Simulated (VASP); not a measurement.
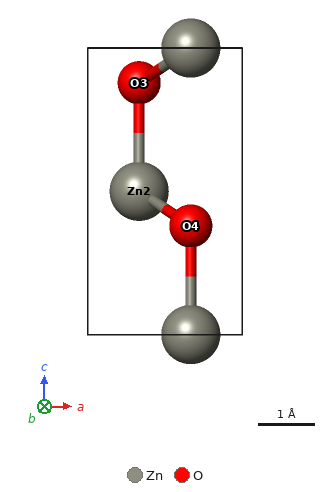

The input geometry (ball-and-stick view of the cell of the calculation, along the b axis; atoms are numbered from 1 in the order of the input). Near neighbours in the crystal (not all of them lie inside the picture): Zn has 4 O at 1.97 to 1.98 Å; O has 4 Zn at 1.97 to 1.98 Å.

ZnO: single-point calculation (part 1 of 2)

- system: ZnO (4 atoms in the cell)
- method: Kohn-Sham DFT of a periodic cell, PBE, spin-orbit coupling, VASP PAW PBE potentials, recommended, no spin polarisation (VASP 6.6.1)

The structure derives from an entry of the Crystallography Open Database. It belongs to a series of runs on one base structure; here: grid = ENCUT=300 k=6x6x3 EDIFF=1e-07 PREC=Accurate LASPH=True LREAL=False SIGMA=0.02.

**INCAR**
```
ALGO = Normal
EDIFF = 1E-7
ENCUT = 300
GGA = PE
GGA_COMPAT = False
ISIF = 2
ISMEAR = 0
LASPH = True
LCHARG = False
LORBIT = 11
LREAL = False
LSORBIT = True
LWAVE = False
MAGMOM = 0 0 0 0 0 0 0 0 0 0 0 0
NBANDS = 52
NELM = 100
PREC = Accurate
SIGMA = 0.02
```

**KPOINTS**
```
k-points
0
Gamma
  6 6 3
```

**POSCAR**
```
ZnO
1.0
    3.2493080000      0.0000000000      0.0000000000
   -1.6246540000      2.8139832727      0.0000000000
    0.0000000000      0.0000000000      5.2057090000
Zn O
2 2
Direct
    0.6666666667      0.3333333333      0.0000000000
    0.3333333333      0.6666666667      0.5000000000
    0.3333333333      0.6666666667      0.8790100000
    0.6666666667      0.3333333333      0.3790100000
```

Launched with:
```bash
cat potpaw_PBE.64/Zn/POTCAR potpaw_PBE.64/O/POTCAR > POTCAR
mpirun -np 1 vasp_ncl > vasp.out
```

**OSZICAR**
```
N       E                     dE             d eps       ncg     rms          rms(c)
DAV:   1     0.292250321605E+03    0.29225E+03   -0.11917E+04  2212   0.138E+03
DAV:   2     0.211106126650E+02   -0.27114E+03   -0.25015E+03  2232   0.367E+02
DAV:   3    -0.194779866512E+02   -0.40589E+02   -0.39702E+02  2424   0.141E+02
DAV:   4    -0.207872441997E+02   -0.13093E+01   -0.13035E+01  2440   0.274E+01
DAV:   5    -0.207932000155E+02   -0.59558E-02   -0.59550E-02  2344   0.197E+00    0.144E+01
DAV:   6    -0.180815527601E+02    0.27116E+01   -0.33644E+00  3296   0.506E+01    0.899E+00
DAV:   7    -0.182382630561E+02   -0.15671E+00   -0.25637E+00  2236   0.128E+01    0.522E+00
DAV:   8    -0.182316735627E+02    0.65895E-02   -0.40808E-01  2932   0.748E+00    0.155E+00
DAV:   9    -0.181772501384E+02    0.54423E-01   -0.90721E-02  2976   0.671E+00    0.279E-01
DAV:  10    -0.181798899760E+02   -0.26398E-02   -0.34464E-02  2220   0.128E+00    0.949E-02
DAV:  11    -0.181801653468E+02   -0.27537E-03   -0.18937E-04  2436   0.115E-01    0.807E-02
DAV:  12    -0.181801999637E+02   -0.34617E-04   -0.15585E-04  2440   0.131E-01    0.164E-02
DAV:  13    -0.181802072747E+02   -0.73110E-05   -0.25339E-05  2332   0.389E-02    0.110E-02
DAV:  14    -0.181802061962E+02    0.10785E-05   -0.14873E-06  2316   0.971E-03    0.565E-03
DAV:  15    -0.181802053236E+02    0.87262E-06   -0.89333E-07  2620   0.963E-03    0.115E-03
DAV:  16    -0.181802053817E+02   -0.58109E-07   -0.11772E-07  1668   0.415E-03
   1 F= -.18180205E+02 E0= -.18180205E+02  d E =-.572938E-26  mag=     0.0000    -0.0000     0.0000
```

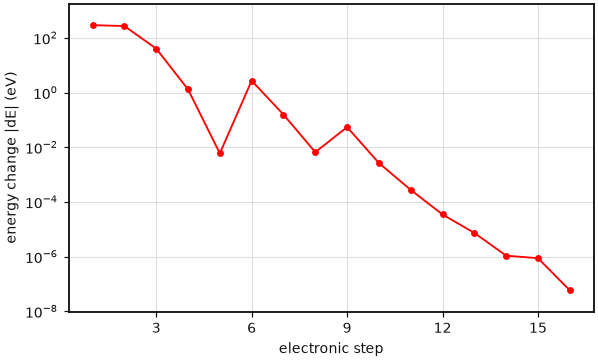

Convergence of the self-consistent field: energy change |dE| against the electronic step. It takes 16 electronic steps. The density is held fixed in the first few steps, and dE rises again when its update begins.

**Parts of OUTCAR**
```
EDIFF = 1E-7
   ENCUT = 300
   GGA = PE
   ISIF = 2
   ISMEAR = 0
   LASPH = True
   LORBIT = 11
   LREAL = False
   LSORBIT = True
   NELM = 100
   PREC = Accurate

 Found     21 irreducible k-points:

 Following reciprocal coordinates:
            Coordinates               Weight
  0.000000  0.000000  0.000000      1.000000
  0.166667  0.000000  0.000000      6.000000
  0.333333 -0.000000  0.000000      6.000000
  0.500000  0.000000  0.000000      3.000000
  0.166667  0.166667  0.000000      6.000000
  0.333333  0.166667  0.000000     12.000000
   k-points           NKPTS =     21   k-points in BZ     NKDIM =     21   number of bands    NBANDS=     52
   number of dos      NEDOS =    301   number of ions     NIONS =      4
   total plane-waves  NPLWV =   9720
   dimension x,y,z NGX =    18 NGY =   18 NGZ =   30
   dimension x,y,z NGXF=    36 NGYF=   36 NGZF=   60
   ions per type =               2   2
   NGX,Y,Z   is equivalent  to a cutoff of   9.21,  9.21,  9.58 a.u.
   NGXF,Y,Z  is equivalent  to a cutoff of  18.42, 18.42, 19.16 a.u.
 SYSTEM =  unknown system
   PREC   = accura    normal or accurate (medium, high low for compatibility)
   ISTART =      0    job   : 0-new  1-cont  2-samecut
   ICHARG =      2    charge: 1-file 2-atom 10-const
   ISPIN  =      1    spin polarized calculation?
   LNONCOLLINEAR =      T non collinear calculations
   LSORBIT =      T    spin-orbit coupling
   LASPH  =      T    aspherical Exc in radial PAW
   ENCUT  =  300.0 eV  22.05 Ry    4.70 a.u.   4.59  4.59  7.35*2*pi/ulx,y,z
   NELM   =    100;   NELMIN=  2; NELMDL= -5     # of ELM steps
   EDIFF  = 0.1E-06   stopping-criterion for ELM
   LREAL  =      F    real-space projection
   EDIFFG = 0.1E-05   stopping-criterion for IOM
   NSW    =      0    number of steps for IOM
   IBRION =     -1    ionic relax: 0-MD 1-quasi-New 2-CG
   NFREE  =      0    steps in history (QN), initial steepest desc. (CG)
   ISIF   =      2    stress and relaxation
   ISYM   =      2    0-nonsym 1-usesym 2-fastsym
   POTIM  = 0.5000    time-step for ionic-motion
   TEBEG  =    0.0;   TEEND  =   0.0 temperature during run
   PSTRESS=    0.0 pullay stress
   NELECT =      36.0000    total number of electrons
   NUPDOWN=      -1.0000    fix difference up-down
   EMIN   =  10.00;   EMAX   =-10.00  energy-range for DOS
   EFERMI =   0.00;   METHOD = LEGACY
   ISMEAR =     0;   SIGMA  =   0.02  broadening in eV -4-tet -1-fermi 0-gaus
   EFERMI_NEDOS =   21; number of points for ismear=-14 and -15
   IALGO  =     38    algorithm
   IMIX   =      4    mixing-type and parameters
     AMIX     =   0.40;   BMIX     =  1.00
     AMIX_MAG =   1.60;   BMIX_MAG =  1.00
  volume/ion in A,a.u.               =      11.90        80.30
  Fermi-wavevector in a.u.,A,eV,Ry     =   1.491574  2.818667 30.270160  2.224794
  Thomas-Fermi vector in A             =   2.604212
   LORBIT       =     11    0 simple, 1 ext, 2 COOP (PROOUT), +10 PAW based schemes
   GGA     = PE    functional components
   LHFCALC =     F    Hartree Fock is set to
   AEXX    =    0.0000 exact exchange contribution
   IVDW    =     0    specifies the selected vdW correction
   LEPSILON=     F    determine dielectric tensor
   LRPA    =     F    only Hartree local field effects (RPA)
 Gauss-broadening in eV      SIGMA  =   0.02
  energy-cutoff  :      300.00
  volume of cell :       47.60
 maximum number of plane-waves:      1152
   NGX =  9   NGY =  9   NGZ = 15

 number of electron      36.0000000 magnetization       0.0000000      0.0000000      0.0000000

 number of electron      36.0000203 magnetization      -0.0000000     -0.0000000     -0.0000000

 number of electron      36.0000203 magnetization       0.0000000     -0.0000000     -0.0000000

 number of electron      36.0000203 magnetization       0.0000000     -0.0000000      0.0000000

 Free energy of the ion-electron system (eV)
  ---------------------------------------------------
  ext. energy  EPLUGINS =         0.00000000
  ---------------------------------------------------
  free energy    TOTEN  =       -18.18020538 eV

  energy without entropy =      -18.18020538  energy(sigma->0) =      -18.18020538

 E-fermi :   1.3194     XC(G=0): -10.9059     alpha+bet : -7.9033

 val. band max:        1.1761742616   @ k =   0.0000   0.0000   0.0000
 cond. band min:       1.9269838334   @ k =   0.0000   0.0000   0.0000
 fundamental gap:      0.7508095718
 Fermi energy:         1.3193631882

 k-point     1 :       0.0000    0.0000    0.0000
  band No.  band energies     occupation
      1     -17.0445      1.00000
      2     -17.0445      1.00000
      3     -16.3203      1.00000
      4     -16.3203      1.00000
      5      -4.5543      1.00000
      6      -4.5543      1.00000
      7      -4.5161      1.00000
      8      -4.5161      1.00000
      9      -4.4558      1.00000
     10      -4.4558      1.00000
     11      -4.3822      1.00000
     12      -4.3822      1.00000
     13      -4.3743      1.00000
     14      -4.3743      1.00000
     15      -4.1916      1.00000
     16      -4.1916      1.00000
     17      -3.2579      1.00000
     18      -3.2579      1.00000
     19      -3.2506      1.00000
     20      -3.2506      1.00000
     21      -3.1830      1.00000
     22      -3.1830      1.00000
     23      -2.9645      1.00000
     24      -2.9645      1.00000
     25      -2.7186      1.00000
     26      -2.7186      1.00000
     27       0.3351      1.00000
     28       0.3351      1.00000
     29       0.3966      1.00000
     30       0.3966      1.00000
     31       1.0495      1.00000
     32       1.0495      1.00000
     33       1.1413      1.00000
     34       1.1413      1.00000
     35       1.1762      1.00000
     36       1.1762      1.00000
     37       1.9270      0.00000
     38       1.9270      0.00000
     39       6.3875      0.00000
     40       6.3875      0.00000
     41       9.5613      0.00000
     42       9.5613      0.00000
     43      13.9788      0.00000
     44      13.9788      0.00000
     45      14.1464      0.00000
     46      14.1464      0.00000
     47      15.2757      0.00000
     48      15.2757      0.00000

 k-point     2 :       0.1667    0.0000    0.0000
  band No.  band energies     occupation
      1     -16.9030      1.00000
      2     -16.9027      1.00000
      3     -16.2641      1.00000
      4     -16.2603      1.00000
      5      -4.6674      1.00000
      6      -4.6662      1.00000
      7      -4.4952      1.00000
      8      -4.4340      1.00000
      9      -4.3656      1.00000
     10      -4.3527      1.00000
     11      -4.3339      1.00000
     12      -4.3216      1.00000
     13      -4.2029      1.00000
     14      -4.2000      1.00000
     15      -4.1335      1.00000
     16      -4.1025      1.00000
     17      -3.3435      1.00000
     18      -3.3173      1.00000
     19      -3.2876      1.00000
     20      -3.2265      1.00000
     21      -3.1238      1.00000
     22      -3.1092      1.00000
     23      -2.9193      1.00000
     24      -2.9068      1.00000
     25      -2.7640      1.00000
     26      -2.6999      1.00000
     27      -0.5415      1.00000
     28      -0.5399      1.00000
     29      -0.0084      1.00000
     30       0.0042      1.00000
     31       0.0623      1.00000
     32       0.0744      1.00000
     33       0.8494      1.00000
     34       0.8820      1.00000
     35       0.9702      1.00000
     36       0.9870      1.00000
     37       3.4109      0.00000
     38       3.4153      0.00000
     39       7.4014      0.00000
     40       7.4152      0.00000
     41       9.5258      0.00000
     42       9.5276      0.00000
     43      12.0150      0.00000
     44      12.0326      0.00000
     45      13.7489      0.00000
     46      13.7897      0.00000
     47      14.3343      0.00000
     48      14.3355      0.00000

 k-point     3 :       0.3333   -0.0000    0.0000
  band No.  band energies     occupation
      1     -16.5787      1.00000
      2     -16.5773      1.00000
      3     -16.1623      1.00000
      4     -16.1573      1.00000
      5      -4.8217      1.00000
      6      -4.8045      1.00000
      7      -4.4858      1.00000
      8      -4.4547      1.00000
      9      -4.2627      1.00000
     10      -4.2593      1.00000
     11      -4.1098      1.00000
     12      -4.0906      1.00000
     13      -3.8892      1.00000
     14      -3.8465      1.00000
     15      -3.7711      1.00000
     16      -3.6949      1.00000
     17      -3.5139      1.00000
     18      -3.2642      1.00000
     19      -3.2214      1.00000
     20      -3.1349      1.00000
     21      -3.0874      1.00000
     22      -2.9926      1.00000
     23      -2.8774      1.00000
     24      -2.8366      1.00000
     25      -2.6897      1.00000
     26      -2.5116      1.00000
     27      -1.9559      1.00000
     28      -1.9126      1.00000
     29      -1.1074      1.00000
     30      -1.0302      1.00000
     31      -0.7085      1.00000
     32      -0.6908      1.00000
     33       0.3184      1.00000
     34       0.3753      1.00000
     35       0.5591      1.00000
     36       0.5782      1.00000
     37       5.4274      0.00000
     38       5.4383      0.00000
     39       8.7697      0.00000
     40       8.7767      0.00000
     41       9.1849      0.00000
     42       9.1875      0.00000
     43      10.0774      0.00000
     44      10.0887      0.00000
     45      12.2617      0.00000
     46      12.3378      0.00000
     47      13.7087      0.00000
     48      13.7244      0.00000

 k-point     4 :       0.5000    0.0000    0.0000
  band No.  band energies     occupation
      1     -16.3662      1.00000
      2     -16.3662      1.00000
      3     -16.1553      1.00000
      4     -16.1553      1.00000
      5      -4.7408      1.00000
      6      -4.7408      1.00000
      7      -4.5309      1.00000
      8      -4.5309      1.00000
      9      -4.2360      1.00000
     10      -4.2360      1.00000
     11      -3.8850      1.00000
     12      -3.8850      1.00000
     13      -3.8212      1.00000
     14      -3.8212      1.00000
     15      -3.7044      1.00000
     16      -3.7044      1.00000
     17      -3.2370      1.00000
     18      -3.2370      1.00000
     19      -3.1166      1.00000
     20      -3.1166      1.00000
     21      -3.0236      1.00000
     22      -3.0236      1.00000
     23      -2.8579      1.00000
     24      -2.8579      1.00000
     25      -2.4409      1.00000
     26      -2.4409      1.00000
     27      -2.3345      1.00000
     28      -2.3345      1.00000
     29      -1.6297      1.00000
     30      -1.6297      1.00000
     31      -1.1338      1.00000
     32      -1.1338      1.00000
     33      -0.0960      1.00000
     34      -0.0960      1.00000
     35       0.3515      1.00000
     36       0.3515      1.00000
     37       6.9579      0.00000
     38       6.9579      0.00000
     39       8.0954      0.00000
     40       8.0954      0.00000
     41       8.8509      0.00000
     42       8.8509      0.00000
     43       9.7656      0.00000
     44       9.7656      0.00000
     45      11.9209      0.00000
     46      11.9209      0.00000
     47      13.6993      0.00000
     48      13.6993      0.00000
```
